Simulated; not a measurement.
# Lattice dynamics of SnSe2 (P-3m1), part 2 of 2

Aim: the vibrations of SnSe2 (P-3m1), their spectra, and whether the structure is stable.

DFT PBEsol, scalar-relativistic, plane waves, PAW.

So far. Step 3 (Relaxation, k-mesh 12×12×6): Little changed from the start: no atom moved by 0.005 Å and no cell edge by 0.1 %. The relaxed cell has a = 3.819, c = 6.141 Å (conventional setting).

## (4) Relaxing to small forces for the phonons

Phonons need a cell at rest on their own settings, so the relaxation is repeated with tight tolerances on forces and stress on the k mesh and occupations of the first response run.

The input, input.yaml:

```yaml
crystal:
  lattice:
    - [3.8191757802, 0.0, 0.0]
    - [-1.9095878901, 3.3075032472, 0.0]
    - [0.0, 0.0, 6.1409008998]
  atoms:
    - { symbol: Sn, position: [0.0, 0.0, 0.0] }
    - { symbol: Se, position: [0.3333333333, 0.6666666667, 0.2583078385] }
    - { symbol: Se, position: [0.6666666667, 0.3333333333, 0.7416921615] }
kpoints:
  mp_grid: { grid: [12, 12, 6] }
hamiltonian:
  xc: pbesol
scf:
  occupations: { method: fixed }
output:
  forces: true
  stress: true
  eigenvalues: true
relax:
  adjacent_minimum: "off"
  f_tol: 0.001
  max_steps: 60
  cell: { stress_tol: 0.01 }
```

Started as:

```console
$ dft run input.yaml --threads 4 --pin off --max-ram 14336MiB --backend cpu --events-out ev --progress --plain --runs-dir out
```

Numbers of over 12 decimals in the logs are rounded to 6 here.

Output:

```text
[...]
Crystal: 3 atoms, lattice volume = 77.571 Å³
Basis set: ecut = 420 eV, 1509 PW (Γ), exchange–correlation on 54×54×90 points (8 copies of the dense FFT grid, shifted against one another)
Bands: 28, of which v1, the nominal top of the filled ones, is band 23 counted from 1 (22 counted from 0)
Symmetry: 12 space group operations
[...]
k-points: 100 of 864
[...]
--- Relaxed structure (5 steps of the walk, 5 accepted, 1 SCFs on fresh bases) ---
[...]
cell:  # Å, volume = 77.7195 Å³
    - [3.817772, 0, 1.4374223756069927e-18]
    - [-1.908886, 3.306288, -7.187111878034864e-19]
    - [2.3112495647574844e-18, 0, 6.157148]
  atoms:
    - { symbol: Sn, position: [0, 0, 0] }
    - { symbol: Se, position: [0.333333, 0.666667, 0.257685] }
    - { symbol: Se, position: [0.666667, 0.333333, 0.742315] }
[key lines of the parts left out:]
SCF converged after 7 iterations
Free energy (F): -16799.221004 eV
Fermi energy:    7.954149 eV
P = ⅓ Tr σ = 0.0005 GPa (0.005 kbar)
```

Run time: 18 s. Hardware: 4 threads of Arm Neoverse V1, shared host; peak memory 0.51 GiB.

Step by step:

```tsv
step	energy less that of the first step (eV)	largest force component (eV/Å)	pressure (GPa)	volume (Å³)
1	0.0000	0.0020	-0.01	77.57
2	0.0000	0.0022	0.02	77.62
3	0.0000	0.0044	0.00	77.69
4	0.0000	0.0015	-0.01	77.75
5	0.0000	0.0002	0.00	77.72
6*	0.0000	0.0002	0.00	77.72
```

Relaxation steps marked * repeat the geometry before them on a plane-wave basis chosen anew for their cell, so energy and pressure can jump there.

Forces are held to the 12 operations that the run works with; a distortion that breaks them can't arise in this run.

```tsv
conventional cell, symmetrised	before	after	change
a (Å)	3.819	3.818	-0.0 %
b (Å)	3.819	3.818	-0.0 %
c (Å)	6.141	6.157	+0.3 %
volume (Å³/atom)	25.86	25.91	+0.2 %
```

The relaxed structure:

```xyz
3
Lattice="3.8178 0.0000 0.0000 -1.9089 3.3063 0.0000 0.0000 0.0000 6.1571" Properties=species:S:1:pos:R:3 pbc="T T T"
Sn    0.0000    0.0000    0.0000
Se    0.0000    2.2042    1.5866
Se    1.9089    1.1021    4.5705
```

Numbers from this step:

```yaml
pressure: 5.23e-4 GPa
gap_on_the_k_mesh: 0.4954 eV
volume_per_atom: 25.91 Å³
direct_gap_on_mesh: 0.9977 eV
```

The largest force component left is 0.22 meV/Å and the pressure is 0.001 GPa, within the tolerances set. The cell now holds 25.91 Å³/atom.

## (5) Zone-centre response

The zone centre is the only wavevector solved here; it holds the modes that light can see, as far as symmetry allows. No field response is asked.

input.yaml, the sections that differ from step 4:

```yaml
crystal:
  lattice:
    - [3.8177723312, 0.0, 0.0]
    - [-1.9088861656, 3.3062878247, 0.0]
    - [0.0, 0.0, 6.157147719]
  atoms:
    - { symbol: Sn, position: [0.0, 0.0, 0.0] }
    - { symbol: Se, position: [0.3333333333, 0.6666666667, 0.2576854364] }
    - { symbol: Se, position: [0.6666666667, 0.3333333333, 0.7423145636] }
output:
  eigenvalues: true
phonons:
  method: dfpt
# kpoints, hamiltonian, scf: as in step 4
# relax: removed
```

Output:

```text
[...]
Crystal: 3 atoms, lattice volume = 77.720 Å³
Basis set: ecut = 420 eV, 1521 PW (Γ), exchange–correlation on 54×54×90 points (8 copies of the dense FFT grid, shifted against one another)
Bands: 28, of which v1, the nominal top of the filled ones, is band 23 counted from 1 (22 counted from 0)
Symmetry: 12 space group operations
k-points: 242 of 864 (irreducible under 2 space group operations, time reversal used)
[...]
SCF iter   1: F=—  HF=-16799.223946 eV  |F-HF|=—  |Δ(HF+E_count)|=         —  Δρ=2.21e-3  dr2=3.68e-3  ethr=1.77e-3  ⟨swp⟩=5.0  Hψ=24642  notcnv=0  defer=707
[...]
SCF iter   9: F=-16799.221004 eV  HF=-16799.221004 eV  |F-HF|=1.82e-11  |Δ(HF+E_count)|=  3.86e-10  Δρ=1.06e-7  dr2=9.39e-12  ethr=1.00e-12  ⟨swp⟩=12.2  Hψ=42948  notcnv=0
SCF 1 converged in 9 iterations: F = -16799.221004 eV  dr2 = 9.39e-12
[...]
DFPT response loops at Γ: preconditioner auto → Resta (q_TF=auto, 2.500 Å⁻¹)  ε∞=11.0 (no band partly filled); β = 1.00, the filter's whole step (`scf.mixing.beta` (0.50) is not read by the response loops at its default; to damp them type it under 1.00, their step now; it binds the ground state too); Broyden in place of MSR1
SCF converged after 9 iterations
Free energy (F): -16799.221004 eV
[...]
Internal energy: -16799.221004 eV  (E = F + TS)
E sigma→0 (E₀):  -16799.221004 eV
Fermi energy:    7.954150 eV
[...]
--- Band table (eV; the first three rows and the last of 242) ---
  k-point 0: bands = [... 19 lower, 7.3588, 7.5998, 7.5998, 7.8109, 8.8086, 10.9070, 12.5282, 12.5282, ... 1 higher]
  k-point 1: bands = [... 19 lower, 7.3165, 7.3165, 7.6597, 7.6597, 9.4084, 10.9045, 12.4498, 12.4498, ... 1 higher]
  k-point 2: bands = [... 19 lower, 7.2605, 7.2605, 7.7519, 7.7519, 10.0802, 10.8660, 12.3002, 12.3002, ... 1 higher]
  k-point 241: bands = [... 19 lower, 4.2387, 5.0161, 7.2166, 7.4010, 10.0216, 12.1785, 12.9244, 13.7684, ... 1 higher]
--- Phonons (Γ-DFPT): 4 representative perturbations + reference, on 242 of 864 k-points (Σ response iterations 12) ---
  k mesh reduced under 2 symmetry operations, with k and −k counted as one. Each operation leaves every solved perturbation unchanged. A smaller set is not used because it would not reduce the number of displacements times k-points to solve
  ASR residual: 1.679e-4 → 0.000e0 eV/Å²; symmetrization residual: 5.908e-5 eV/Å²
  ASR residual per site (eV/Å²): 1.68e-4 8.56e-5 8.56e-5
  Γ frequencies (cm⁻¹): 0.00 0.00 0.00 118.58 118.58 144.08 144.08 179.88 243.89
  non-analytic LO–TO correction: not included (Born effective charges unavailable; polar crystals: no LO–TO splitting at Γ)
```

Elapsed: 64 s, on 4 threads; peak memory 1.8 GiB; 4 min of CPU time.

This step gave:

| Item | Value |
| --- | --- |
| sum-rule residual before enforcement | 1.68e-4 eV/Å² |
| point group | -3m |
| highest optical mode at the zone centre (no LO-TO term) | 243.9 cm⁻¹ |
| lowest optical zone-centre mode | 118.6 cm⁻¹ |

Without the LO-TO term. Patterns of degenerate modes are one choice out of their space. Modes at Γ, with each element's share of the kinetic energy:

```tsv
mode	frequency (cm⁻¹)	symmetry	Sn %	Se %
1	0.0	acoustic	43	57
2	0.0	acoustic	43	57
3	0.0	acoustic	43	57
4	118.6	Eg	0	100
5	118.6	Eg	0	100
6	144.1	Eu	57	43
7	144.1	Eu	57	43
8	179.9	A1g	0	100
9	243.9	A2u	57	43
```

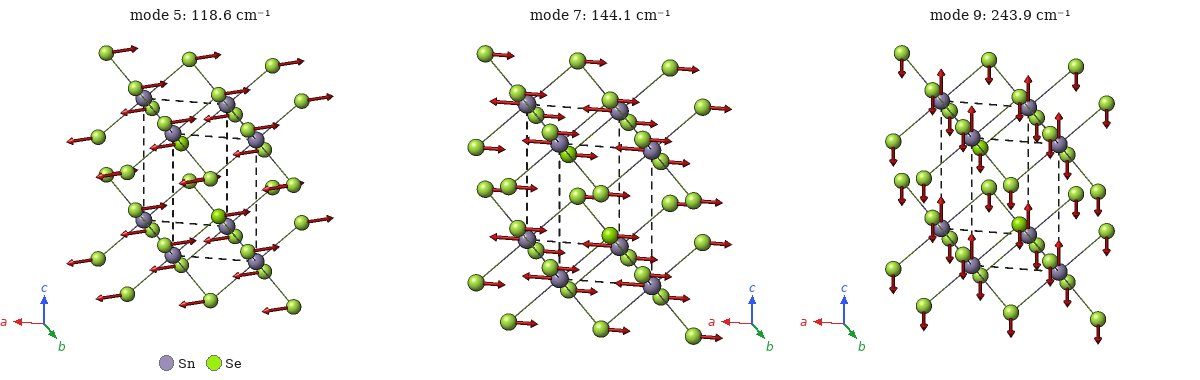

Displacement patterns of modes 5, 7 and 9 at Γ; arrows are exaggerated. Some periodic images of atoms are drawn too.

Before it was imposed, the acoustic sum rule was missed by 1.7e-4 eV/Å². Small misses are needed for a sound result but don't prove that mesh and cutoff are converged. The lowest optical mode is real, 119 cm⁻¹.

## (6) Summary of results

```json
{
  "space group after relaxation (within 0.01 Å)": "P-3m1",
  "volume per atom": "25.9 Å³",
  "gap on the k-mesh": "0.495 eV",
  "highest optical mode at the zone centre (no LO-TO term)": "244 cm⁻¹",
  "lowest optical zone-centre mode": "119 cm⁻¹",
  "imaginary modes at Γ (the only wavevector solved)": "none"
}
```

**Reading.** The structure is stable against zone-centre distortions, since no mode there is imaginary; other wavevectors were not solved, so zone-boundary instabilities are untested. Without the field, the optical modes at Γ span 119 to 244 cm⁻¹. No dispersion was computed. Spin-orbit coupling is left out, which can matter for the heavy elements here. These are harmonic frequencies at zero temperature: anharmonic shifts, linewidths and thermal expansion are left out.

Comparison with the measured values:

| quantity | measured | PBEsol, PAW |
| --- | --- | --- |
| lattice constant a (Å) | 3.83 | 3.818 (-0.3 %) |
| lattice constant c (Å) | 6.12 | 6.157 (+0.6 %) |
| Raman mode, Eg, approximate position in … (cm⁻¹) | 120 | 119 (-1.2 %) |
| Raman mode, A1g, approximate position … (cm⁻¹) | 190 | 180 (-5.3 %) |

Measured values from pmc:8069899 (2021) and arxiv:1807.04993 (2018).

**Verdict.** The lattice constant a is off by -0.3 %: good agreement. The lattice constant c is off by +0.6 %: good agreement. The Raman mode is off by -1.2 %: good agreement. The Raman mode is off by -5.3 %: fair agreement. The grades are ours: good and fair within 0.7 and 1.5 % for the lattice constant a, 0.8 and 2 % for the lattice constant c and 3 and 7 % for the Raman mode. Zero-point motion and thermal expansion (measured at up to 300 K) are not in the computed lattice constants and Raman mode.

[Logs are printed without paths, hosts, clocks, repeated set-up lines and the standing remarks that a program may print on its own settings, such as how far it seeks lower states.]

[Hosts, paths, dates, database ids (printed as entryN), source tags and the programs' standing remarks are cut or masked in the printed files.]
